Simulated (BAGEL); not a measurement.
# HBr (hydrogen bromide) at HF/3-21G (density fitting with cc-pvqz-jkfit)

What is the vertical singlet–triplet gap of HBr (hydrogen bromide) at HF/3-21G (density fitting with cc-pvqz-jkfit)? 

The results are computed with BAGEL 1.2.2.

15 further runs of the same task are left out: 2 that didn't finish, 13 set aside as unsound or not needed.

**The experiment to reproduce.**

From NIST CCCBDB, for the gas: dipole moment 0.83 D.

The results are compared with them further down.

## Step 1: The system as given

HBr has 2 atoms, charge 0, and is taken as a singlet. SMILES: `Br`. Geometry: relaxed at PBE0-D4/def2-TZVP.

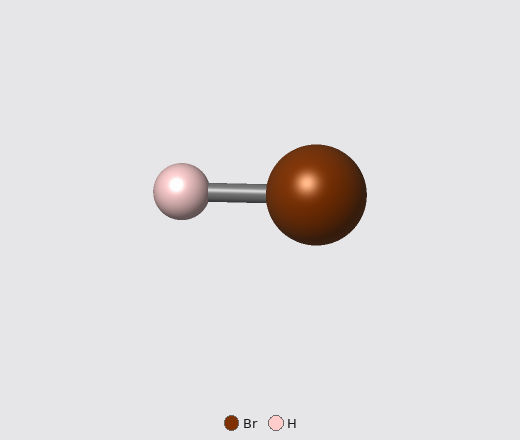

Viewed from a chosen angle; bromine brown, hydrogen pink.

## Step 2: A single-point energy at HF/3-21G (density fitting with cc-pvqz-jkfit)

Contents of calc.json:

```json
{ "bagel": [

{
  "title": "molecule",
  "basis": "3-21g",
  "df_basis": "cc-pvqz-jkfit",
  "angstrom": true,
  "geometry": [
    { "atom": "Br", "xyz": [   -0.603220,    0.217960,   -0.305050 ] },
    { "atom": "H", "xyz": [    0.603220,   -0.217960,    0.305050 ] }
  ]
},
{ "title": "hf" },
{ "title": "print", "file": "orbitals.molden", "orbitals": true }

]}
```

Run with:

```console
$ BAGEL_NUM_THREADS=1 BAGEL calc.json > calc.out
```

What it wrote:

```text
* using 1 threads per process

  ===============================================================
  ===============================================================

  *** Geometry ***

  { "atom" : "Br", "xyz" : [     -1.139921,      0.411885,     -0.576461 ] },
  { "atom" : "H", "xyz" : [      1.139921,     -0.411885,      0.576461 ] },

  Number of auxiliary basis functions:      269

  Since a DF basis is specified, we compute 2- and 3-index integrals:
    o Being stored without compression. Storage requirement is 0.001 GB

  Number of basis functions:       24
  Number of electrons      :       36

    * METHOD: MOLECULE                             0.04

  *** RHF ***

  === Nuclear Repulsion ===
    13.0387500075

      * DIIS with orbital gradients will be used.

  === RHF iteration (3-21g) ===
      0      -2560.59356406          0.01447167           0.01
      1      -2560.61426161          0.00136013           0.01
      2      -2560.61480542          0.00046048           0.01
      3      -2560.61483119          0.00006298           0.01
      4      -2560.61483203          0.00000542           0.01
      5      -2560.61483204          0.00000038           0.01
      6      -2560.61483204          0.00000004           0.01
      7      -2560.61483204          0.00000000           0.01
    * SCF iteration converged.

    * Permanent dipole moment:
           (   -0.440957,     0.159330,    -0.222993) a.u.

    * METHOD: HF                                   0.11

    * METHOD: PRINT                                0.00

  ===============================================================
```

Run time: 0.41 s. Hardware: 1 thread of Arm Neoverse V2, shared host; peak memory 0.14 GiB.

## Step 3: The triplet

Contents of input.json:

```json
{ "bagel": [

{
  "title": "molecule",
  "basis": "3-21g",
  "df_basis": "cc-pvqz-jkfit",
  "angstrom": true,
  "geometry": [
    { "atom": "Br", "xyz": [   -0.603220,    0.217960,   -0.305050 ] },
    { "atom": "H", "xyz": [    0.603220,   -0.217960,    0.305050 ] }
  ]
},
{ "title": "uhf", "nopen": 2 },
{ "title": "print", "file": "orbitals.molden", "orbitals": true }

]}
```

Run with:

```console
$ BAGEL_NUM_THREADS=1 BAGEL input.json > input.out
```

What it wrote:

```text
* using 1 threads per process

  ===============================================================
  ===============================================================

  *** Geometry ***

  { "atom" : "Br", "xyz" : [     -1.139921,      0.411885,     -0.576461 ] },
  { "atom" : "H", "xyz" : [      1.139921,     -0.411885,      0.576461 ] },

  Number of auxiliary basis functions:      269

  Since a DF basis is specified, we compute 2- and 3-index integrals:
    o Being stored without compression. Storage requirement is 0.001 GB

  Number of basis functions:       24
  Number of electrons      :       36

    * METHOD: MOLECULE                             0.04

  *** Open-shell HF ***

  === Nuclear Repulsion ===
    13.0387500075

      * DIIS with orbital gradients will be used.

  === UHF iteration (3-21g) ===
      0      -2560.38024131          0.01023938           0.01
      1      -2560.38814903          0.00243208           0.01
      2      -2560.38899995          0.00111718           0.01
      3      -2560.38922399          0.00023317           0.01
      4      -2560.38923628          0.00005043           0.01
      5      -2560.38923683          0.00000479           0.01
      6      -2560.38923684          0.00000079           0.01
      7      -2560.38923684          0.00000014           0.01
      8      -2560.38923684          0.00000003           0.01
      9      -2560.38923684          0.00000000           0.01
    * SCF iteration converged.

    * S^2 (UHF) is 2.0012

    * Permanent dipole moment:
           (    0.454994,    -0.164402,     0.230092) a.u.

    * METHOD: UHF                                  0.18

    * METHOD: PRINT                                0.00

  ===============================================================
```

It took 0.49 s on 1 thread of Arm Neoverse V2, shared host; peak memory 0.14 GiB.

## Step 4: What came out

Level: HF/3-21G (density fitting with cc-pvqz-jkfit).

| quantity | value |
| --- | --- |
| singlet: total energy | -2560.61483 Eh |
| singlet: dipole moment | 1.32 D |
| singlet: HOMO energy | -11.49 eV |
| singlet: LUMO energy | 4.21 eV |
| singlet: HOMO–LUMO gap | 15.70 eV |
| triplet: total energy | -2560.38924 Eh |
| triplet: dipole moment | 1.36 D |
| triplet: ⟨S²⟩ | 2.001 |
| vertical energy of the triplet above the singlet | 6.139 eV |

In words: At this shape the triplet lies 6.14 eV (592 kJ/mol) above the singlet. At HF/3-21G: Experiment gives 0.83 D for the dipole moment (NIST CCCBDB), so the computed value is 0.49 D (59 %) too high.
